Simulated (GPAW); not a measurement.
## RbCl (Fm-3m): how ε∞ follows the gap

The empty bands of RbCl (Fm-3m) are shifted up rigidly by Δ, and ε∞ is computed for each shift.

Symmetry: Fm-3m, No. 225, cubic system. Conventional cell: a = 6.548 Å, b = 6.548 Å, c = 6.548 Å, α = 90.00°, β = 90.00°, γ = 90.00°. Around Rb on site a lie 6 Cl at 3.27 Å. Cl on site b is surrounded by 6 Rb at 3.27 Å.

Method: GPAW 26.7.0, PBE, RPA, k-mesh 9×9×9, local fields up to 50 eV, Lorentzian half width 0.15 eV.

Launch of the response step: `OMP_NUM_THREADS=1 python df.py`. The series took 3.4 min in all, its band step included, on 1 thread of Arm Neoverse V1, with other jobs on the host.

```tsv
Δ (eV)	ε∞
0.00	?
0.40	2.159
0.80	2.123
1.20	2.089
1.60	2.058
2.00	2.028
```

With one effective transition at E₀ and fixed dipole strength, ε∞ − 1 = A/(E₀ + Δ), so 1/(ε∞ − 1) is linear in Δ.

Working, on the rows shown:

| x = Δ (eV) | y = 1/(ε∞ − 1) |
| --- | --- |
| 0.4 | 0.862813 |
| 0.8 | 0.890472 |
| 1.2 | 0.918274 |
| 1.6 | 0.94518 |
| 2 | 0.972763 |

Means: x̄ = 1.2, ȳ = 0.9179. Σ(x − x̄)(y − ȳ) = 0.1098, Σ(x − x̄)² = 1.6. Slope = 0.1098 / 1.6 = 0.06865; intercept = ȳ − slope · x̄ = 0.83552. Turned back into ε∞, the line misses the rows shown by at most 0.00044.

Question: What does the fit predict for the withheld row, and how well does it do?

Answer: At x = 0 the line gives y = 0.83552, that is 2.197. The run gave 2.198, so the extrapolation is off by 0.0011, 0.7 % of the range in the table.

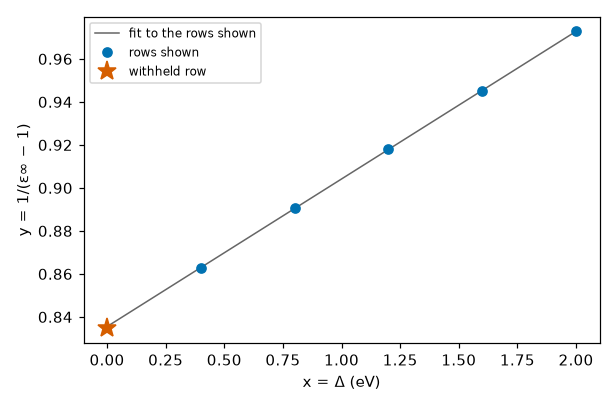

Refitted with all rows, the slope is 0.06894 and the intercept 0.8351. These give E₀ = intercept/slope = 12.1 eV, far above the least direct gap of 5.05 eV: most of the screening comes from transitions well over the edge. Over the first step ε∞ falls by 4 % per eV. The cell comes from an older database entry, whose edges can be off by a per cent or so. Excitons are left out; PBE gaps are as a rule too small. The values come from a sum over the points of one k-mesh and carry its error, which grows as the direct gap shrinks. Spin-orbit coupling is left out.

[Logs are printed without paths, hosts, clocks, repeated set-up lines and the standing remarks that a program may print on its own settings, such as how far it seeks lower states.]
